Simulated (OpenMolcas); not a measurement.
# Ni²⁺: multiconfigurational calculation

- system: Ni²⁺, among 6 point charges of −1 e at 1.73 Å, trigonal prism (D3h), axial distortion 0.94, whose field is part of the energies.
- method: state-averaged CASSCF, active space 8 electrons in the shell 3d, basis ANO-RCC-VDZP, DKH2 scalar Hamiltonian, spin-orbit coupling by RASSI with atomic mean-field integrals (OpenMolcas)

### The input
```
&GATEWAY
Coord
1

Ni 0.0 0.0 0.0
Basis=ANO-RCC-VDZP
Group=NoSym
NoMove
AngMom=0.0 0.0 0.0
AMFI
XField
6 Angstrom 0
1.247683 0.000000 1.198410 -1.000000
-0.623842 1.080526 1.198410 -1.000000
-0.623842 -1.080526 1.198410 -1.000000
1.247683 0.000000 -1.198410 -1.000000
-0.623842 1.080526 -1.198410 -1.000000
-0.623842 -1.080526 -1.198410 -1.000000
&SEWARD
&RASSCF
FileOrb=start.orb
Symmetry=1
Spin=3
nActEl=8 0 0
Inactive=9
Ras2=5
CIRoot=10 10 1
SDav=10
CIMx=300
Iter=120 100
PrWF=0.3
OrbListing=Nothing
MaxOrb=0
>>> COPY $Project.JobIph JOB001
&RASSCF
FileOrb=start.orb
Symmetry=1
Spin=1
nActEl=8 0 0
Inactive=9
Ras2=5
CIRoot=15 15 1
SDav=15
CIMx=300
Iter=120 100
PrWF=0.3
OrbListing=Nothing
MaxOrb=0
>>> COPY $Project.JobIph JOB002
&RASSI
NrOfJobIphs=2 10 15
1 2 3 4 5 6 7 8 9 10
1 2 3 4 5 6 7 8 9 10 11 12 13 14 15
IphNames
JOB001
JOB002
EJob
SpinOrbit
DIPRint=1.0
SOCoupling=1000.0
Subsets=2
Property=9
'ANGMOM' 1 'ANGMOM' 2 'ANGMOM' 3 'MLTPL  1' 1 'MLTPL  1' 2 'MLTPL  1' 3
'AMFI' 1 'AMFI' 2 'AMFI' 3
SOProperty=3
'ANGMOM' 1 'ANGMOM' 2 'ANGMOM' 3
```

The file start.orb holds starting orbitals from an earlier step. A driver script formed the levels outside the program, from RASSI's spin-orbit matrix and the active-space energies, averaged over the components of each term or state.

Hardware: 1 CPU thread, shared host.

Command:
```bash
OMP_NUM_THREADS=1 MOLCAS_MEM=1689 MOLCAS_PROJECT=a pymolcas a.inp > a.log  # once for each step of the input, in one work folder
```

### The program's output (extracts)
```
--- SEWARD ---
Basis set label: NI.ANO-RCC...5S4P2D1F.

      Electronic valence basis set:
      ------------------
      Associated Effective Charge  28.000000 au
      Associated Actual Charge     28.000000 au
      Nuclear Model: Point charge

      Shell  nPrim  nBasis  Cartesian Spherical Contaminant
         s      21       5        X
         p      15       4        X
         d      10       2                 X
         f       6       1                 X
                  Relativistic Douglas-Kroll-Hess integrals:
                    - DKH order of Hamiltonian: 2
                    - DKH order of Properties : 0
                  Atomic mean-field integrals
--- RASSCF ---
Wave function specifications:
      -----------------------------

      Number of closed shell electrons          18
      Number of electrons in active shells       8
      Max number of holes in RAS1 space          0
      Max nr of electrons in RAS3 space          0
      Number of inactive orbitals                9
      Number of active orbitals                  5
      Number of secondary orbitals              20
      Spin quantum number                      1.0
      State symmetry                             1
Orbital specifications:
      -----------------------

      Symmetry species                           1
                                                 a
      Frozen orbitals                            0
      Inactive orbitals                          9
      Active orbitals                            5
      RAS1 orbitals                              0
      RAS2 orbitals                              5
      RAS3 orbitals                              0
      Secondary orbitals                        20
      Deleted orbitals                           0
      Number of basis functions                 34
      Number of CSFs                            10
      Number of root(s) required                10
      Iter CI   SX   CI       RASSCF       Energy    max ROT     max BLB   max BLB  Level Ln srch  Step   QN
          iter iter root      energy       change     param      element    value   shift minimum  type update
 Nr of preliminary CI iterations:   1
      Total energies have been shifted. Add                -1000.00 au
        1   1    8    0  -521.76320983    0.00E+00   8.93E-02   13  26 1  3.24E-01*  0.03   0.00    SX    NO
        2   1    9    0  -521.79033399   -2.71E-02* -6.27E-02    8  21 1  2.78E-01*  0.34   0.00    SX    NO
        3   1    8    0  -521.81476721   -2.44E-02*  5.00E-02    9  22 1 -2.02E-01*  0.08   0.00    SX    NO
        4   1    8    0  -521.82024905   -5.48E-03* -4.36E-02    8  21 1  1.74E-01*  0.29   0.00    SX    NO
        5   1    8    0  -521.82880715   -8.56E-03* -1.77E-02    9  22 1 -1.47E-01*  0.10   0.56    LS   YES
        6   1    8    0  -521.84414543   -1.53E-02* -4.93E-03    9  22 1 -1.60E-02*  0.18   1.09    QN   YES
        7   1    7    0  -521.84434242   -1.97E-04* -4.04E-03   12  15 1  3.49E-03*  0.18   1.26    QN   YES
        8   1    7    0  -521.84437082   -2.84E-05* -1.99E-03   12  15 1  1.30E-03*  0.18   1.37    QN   YES
        9   1    6    0  -521.84437522   -4.40E-06*  1.96E-04    7  20 1  4.70E-04*  0.18   1.12    QN   YES
       10   1    5    0  -521.84437539   -1.67E-07*  6.57E-05   10  18 1  6.34E-05   0.18   1.21    QN   YES
       11   1    5    0  -521.84437540   -1.45E-08* -2.18E-05    9  22 1 -2.23E-05   0.18   1.24    QN   YES
       12   1    4    0  -521.84437540   -1.42E-09  -3.04E-06    9  22 1 -1.12E-05   0.18   1.17    QN   YES
      Convergence after 12 iterations
       13   1    4    0  -521.84437540   -6.57E-11  -3.04E-06    7  20 1 -1.47E-06   0.18   1.17    QN   YES
      Natural orbitals and occupation numbers for root  1
      sym 1:   2.000000   1.078746   1.921254   1.078746   1.921254
      Natural orbitals and occupation numbers for root  2
      sym 1:   1.757978   1.757978   1.242022   1.242022   2.000000
      Natural orbitals and occupation numbers for root  3
      sym 1:   1.757977   1.757977   2.000000   1.242023   1.242023
::    RASSCF root number  1 Total energy:  -1521.89014404
::    RASSCF root number  2 Total energy:  -1521.87783665
::    RASSCF root number  3 Total energy:  -1521.87783664
::    RASSCF root number  4 Total energy:  -1521.86850299
::    RASSCF root number  5 Total energy:  -1521.86848668
::    RASSCF root number  6 Total energy:  -1521.85924408
::    RASSCF root number  7 Total energy:  -1521.85924408
::    RASSCF root number  8 Total energy:  -1521.79150469
::    RASSCF root number  9 Total energy:  -1521.79150468
::    RASSCF root number 10 Total energy:  -1521.75944950
--- RASSCF ---
Wave function specifications:
      -----------------------------

      Number of closed shell electrons          18
      Number of electrons in active shells       8
      Max number of holes in RAS1 space          0
      Max nr of electrons in RAS3 space          0
      Number of inactive orbitals                9
      Number of active orbitals                  5
      Number of secondary orbitals              20
      Spin quantum number                      0.0
      State symmetry                             1
Orbital specifications:
      -----------------------

      Symmetry species                           1
                                                 a
      Frozen orbitals                            0
      Inactive orbitals                          9
      Active orbitals                            5
      RAS1 orbitals                              0
      RAS2 orbitals                              5
      RAS3 orbitals                              0
      Secondary orbitals                        20
      Deleted orbitals                           0
      Number of basis functions                 34
      Number of CSFs                            15
      Number of root(s) required                15
      Iter CI   SX   CI       RASSCF       Energy    max ROT     max BLB   max BLB  Level Ln srch  Step   QN
          iter iter root      energy       change     param      element    value   shift minimum  type update
 Nr of preliminary CI iterations:   1
      Total energies have been shifted. Add                -1000.00 au
        1   1    7    0  -521.76000918    0.00E+00   2.73E-03   14  27 1 -9.33E-03*  0.18   0.00    SX    NO
        2   1    8    0  -521.76007825   -6.91E-05* -2.00E-03    9  22 1 -1.11E-02*  0.17   0.00    SX    NO
        3   1    7    0  -521.76009230   -1.40E-05* -1.87E-03    7  21 1  7.99E-03*  0.18   0.00    SX    NO
        4   1    7    0  -521.76010257   -1.03E-05* -1.70E-03    9  22 1 -7.64E-03*  0.17   0.00    SX    NO
        5   1    7    0  -521.76011037   -7.80E-06* -8.04E-04    7  21 1  6.83E-03*  0.18   0.52    LS   YES
        6   1    5    0  -521.76014686   -3.65E-05*  8.12E-05   10  15 1  8.81E-05   0.17   1.00    QN   YES
        7   1    5    0  -521.76014689   -2.43E-08*  8.63E-05   10  15 1  4.61E-05   0.17   1.92    QN   YES
        8   1    4    0  -521.76014690   -8.63E-09  -3.45E-06    7  21 1  5.50E-06   0.17   1.03    QN   YES
      Convergence after  8 iterations
        9   1    4    0  -521.76014690   -9.85E-11  -3.45E-06    7  21 1  1.72E-06   0.17   1.03    QN   YES
      Natural orbitals and occupation numbers for root  1
      sym 1:   2.000000   1.213165   1.786559   1.787113   1.213163
      Natural orbitals and occupation numbers for root  2
      sym 1:   1.786834   1.213164   2.000000   1.786838   1.213164
      Natural orbitals and occupation numbers for root  3
      sym 1:   2.000000   1.328263   1.328263   1.671737   1.671737
::    RASSCF root number  1 Total energy:  -1521.81036764
::    RASSCF root number  2 Total energy:  -1521.81036764
::    RASSCF root number  3 Total energy:  -1521.80041356
::    RASSCF root number  4 Total energy:  -1521.80041356
::    RASSCF root number  5 Total energy:  -1521.78964630
::    RASSCF root number  6 Total energy:  -1521.77372104
::    RASSCF root number  7 Total energy:  -1521.77065748
::    RASSCF root number  8 Total energy:  -1521.77065747
::    RASSCF root number  9 Total energy:  -1521.76051340
::    RASSCF root number 10 Total energy:  -1521.76051340
::    RASSCF root number 11 Total energy:  -1521.75513486
::    RASSCF root number 12 Total energy:  -1521.75505677
::    RASSCF root number 13 Total energy:  -1521.72781542
::    RASSCF root number 14 Total energy:  -1521.72781542
::    RASSCF root number 15 Total energy:  -1521.58910947
--- RASSI ---
SPIN-FREE ENERGIES:
  (Shifted by EMIN (a.u.) =      -1521.8901440399)

 SF State       Relative EMIN(au)   Rel lowest level(eV)    D:o, cm**(-1)      L_eff

     1             0.0000000000        0.0000000000              0.0000         2.9
     2             0.0123073910        0.3349011701           2701.1601         3.0
     3             0.0123074019        0.3349014675           2701.1625         3.0
     4             0.0216410547        0.5888830977           4749.6625         3.0
     5             0.0216573563        0.5893266884           4753.2403         3.0
     6             0.0308999647        0.8408308749           6781.7584         3.0
     7             0.0308999647        0.8408308749           6781.7584         3.0
    11             0.0797763985        2.1708263923          17508.8956         2.3
    12             0.0797763985        2.1708263923          17508.8956         2.3
    13             0.0897304767        2.4416906591          19693.5633         2.1
    14             0.0897304830        2.4416908306          19693.5647         2.1
     8             0.0986393496        2.6841134423          21648.8349         1.0
     9             0.0986393589        2.6841136930          21648.8369         1.0
    15             0.1004977423        2.7346828824          22056.7049         2.0
    16             0.1164229955        3.1680310984          25551.8940         4.0
    17             0.1194865609        3.2513949590          26224.2689         3.9
    18             0.1194865732        3.2513952944          26224.2716         3.9
    19             0.1296306429        3.5274294946          28450.6376         3.8
    20             0.1296306429        3.5274294946          28450.6376         3.8
    10             0.1306945359        3.5563794964          28684.1351         1.1
    21             0.1350091836        3.6737870427          29631.0908         4.0
    22             0.1350872664        3.6759117825          29648.2280         4.0
    23             0.1623286178        4.4171867190          35627.0136         4.0
    24             0.1623286178        4.4171867190          35627.0136         4.0
    25             0.3010345687        8.1915679220          66069.4510         0.1
     Dipole printing threshold changed to   1.00000000E+00

++ Dipole transition strengths (spin-free states):
   -----------------------------------------------
     for osc. strength at least  1.00000000E+00

  ( Max oscillator strength is only    7.7334969101137495E-006 )
--
Eigenvalues of complex Hamiltonian:
   -----------------------------------
  (Shifted by EMIN (a.u.) =      -1521.8901440399)

 SO State       Relative EMIN(au)   Rel lowest level(eV)    D:o, cm**(-1)     J-value

     1            -0.0019211818        0.0000000000              0.0000         3.7
     2            -0.0011869667        0.0199790109            161.1416         3.4
     3            -0.0011869659        0.0199790330            161.1418         3.4
     4             0.0100791014        0.3265443426           2633.7577         3.2
     5             0.0100791014        0.3265443427           2633.7577         3.2
     6             0.0127386857        0.3989153187           3217.4690         2.9
     7             0.0127386955        0.3989155854           3217.4712         2.9
     8             0.0138355488        0.4287624845           3458.2027         3.0
     9             0.0154042465        0.4714489213           3802.4920         2.3
    10             0.0169225741        0.5127647201           4135.7264         1.6
    11             0.0169225741        0.5127647202           4135.7264         1.6
    12             0.0205668202        0.6119297107           4935.5460         2.3
    13             0.0205809996        0.6123155494           4938.6580         2.3
    14             0.0250140144        0.7329440288           5911.5923         2.2
    15             0.0250140144        0.7329440286           5911.5923         2.2
    16             0.0288375033        0.8369864629           6750.7511         2.0
    17             0.0288395630        0.8370425080           6751.2031         2.0
    18             0.0323458945        0.9324546510           7520.7540         1.9
    19             0.0323458945        0.9324546510           7520.7540         1.9
    20             0.0342479752        0.9842129011           7938.2124         2.3
    21             0.0342479754        0.9842129073           7938.2124         2.3
    22             0.0793356995        2.2111123827          17833.8241         1.5
    23             0.0793356995        2.2111123825          17833.8241         1.5
    24             0.0886987714        2.4658945491          19888.7808         1.9
    25             0.0886987755        2.4658946605          19888.7817         1.9
    26             0.0970236775        2.6924267845          21715.8865         1.7
    27             0.0978975038        2.7162048084          21907.6692         1.1
    28             0.0978975038        2.7162048086          21907.6692         1.1
    29             0.0997511169        2.7666441925          22314.4903         1.5
    30             0.0997511239        2.7666443817          22314.4918         1.5
    31             0.1001623940        2.7778356112          22404.7552         1.0
    32             0.1031693240        2.8596583459          23064.7000         1.6
    33             0.1165263023        3.2231202409          25996.2179         4.0
    34             0.1195538158        3.3055030794          26660.6803         3.8
    35             0.1195538280        3.3055034113          26660.6830         3.8
    36             0.1298389355        3.5853754446          28918.0032         3.3
    37             0.1298389355        3.5853754446          28918.0032         3.3
    38             0.1310060750        3.6171349280          29174.1607         1.4
    39             0.1310060750        3.6171349281          29174.1607         1.4
    40             0.1311014663        3.6197306583          29195.0967         1.6
    41             0.1350947500        3.7283934444          30071.5211         2.8
Weights of the five most important spin-orbit-free states for each spin-orbit state.

 SO State  Total energy (au)           Spin-free states, spin, and weights
 -------------------------------------------------------------------------------------------------------
    1        -0.001921       1 1.0  0.8952    2 1.0  0.0520    3 1.0  0.0520   16 0.0  0.0006   15 0.0  0.0001
    2        -0.001187       1 1.0  0.9212    2 1.0  0.0770   14 0.0  0.0006    7 1.0  0.0005    6 1.0  0.0005
    3        -0.001187       1 1.0  0.9212    3 1.0  0.0770   13 0.0  0.0006    6 1.0  0.0005    7 1.0  0.0005
    4         0.010079       2 1.0  0.4844    3 1.0  0.4844    7 1.0  0.0286   12 0.0  0.0010    4 1.0  0.0006
    5         0.010079       2 1.0  0.4844    3 1.0  0.4844    6 1.0  0.0286   11 0.0  0.0010    4 1.0  0.0006
    6         0.012739       2 1.0  0.8982    1 1.0  0.0775    7 1.0  0.0115    6 1.0  0.0115   14 0.0  0.0007
    7         0.012739       3 1.0  0.8982    1 1.0  0.0775    6 1.0  0.0115    7 1.0  0.0115   13 0.0  0.0007
    8         0.013836       3 1.0  0.5000    2 1.0  0.5000    9 1.0  0.0000    8 1.0  0.0000    7 1.0  0.0000
    9         0.015404       3 1.0  0.4467    2 1.0  0.4467    1 1.0  0.1036   15 0.0  0.0030   16 0.0  0.0001
   10         0.016923       4 1.0  0.5007    5 1.0  0.4988   24 0.0  0.0004   23 0.0  0.0001    7 1.0  0.0000
   11         0.016923       4 1.0  0.5007    5 1.0  0.4988   23 0.0  0.0004   24 0.0  0.0001    6 1.0  0.0000
   12         0.020567       4 1.0  0.8720    7 1.0  0.0638    6 1.0  0.0638   22 0.0  0.0004    1 1.0  0.0000
```

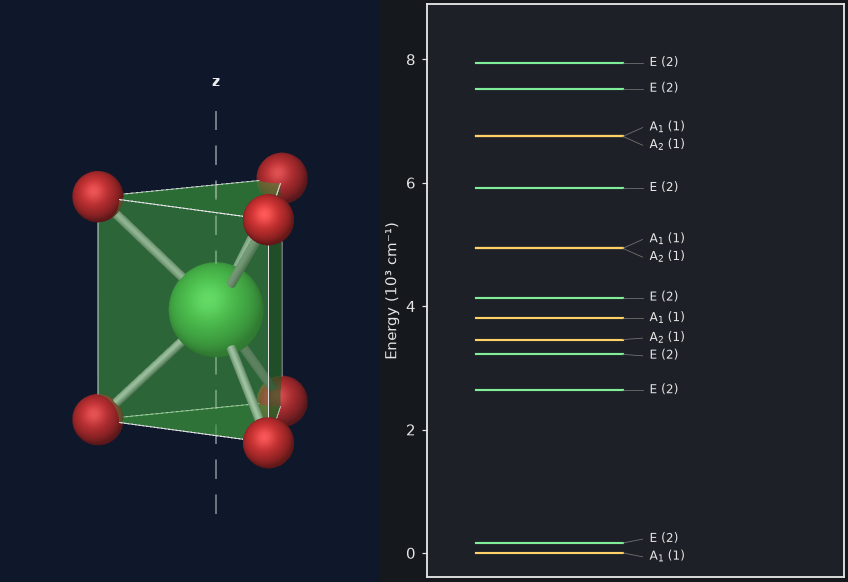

**Figure 1.** Ni²⁺ (3d⁸) among 6 point charges of −1 e at 1.73 Å, arranged as: trigonal prism (D3h), axial distortion 0.94, with its levels. Labels give the representation in O, Td, D4 or D3 as the site allows (double group for half-integer spin) where it could be assigned and, in brackets, the degeneracy; spin-free states, where drawn, share the zero of the spin-orbit levels. The ground level is A₁, non-degenerate, 100 % from states of spin multiplicity 3. The next level lies at 161 cm⁻¹ (E).

### Summary

- outcome: converged
- energy of the lowest spin-free term: −1521.89014 hartree
- energy of the lowest spin-orbit level: −1521.89207 hartree
- largest spread among components of a term: 0.0 cm⁻¹
- wall time: 5.6 s

### Notes

Without dynamic correlation the splittings between terms come out too large, often by 20 to 50 %. Caveats: point charges lack covalency, field too small at true ligand charges.
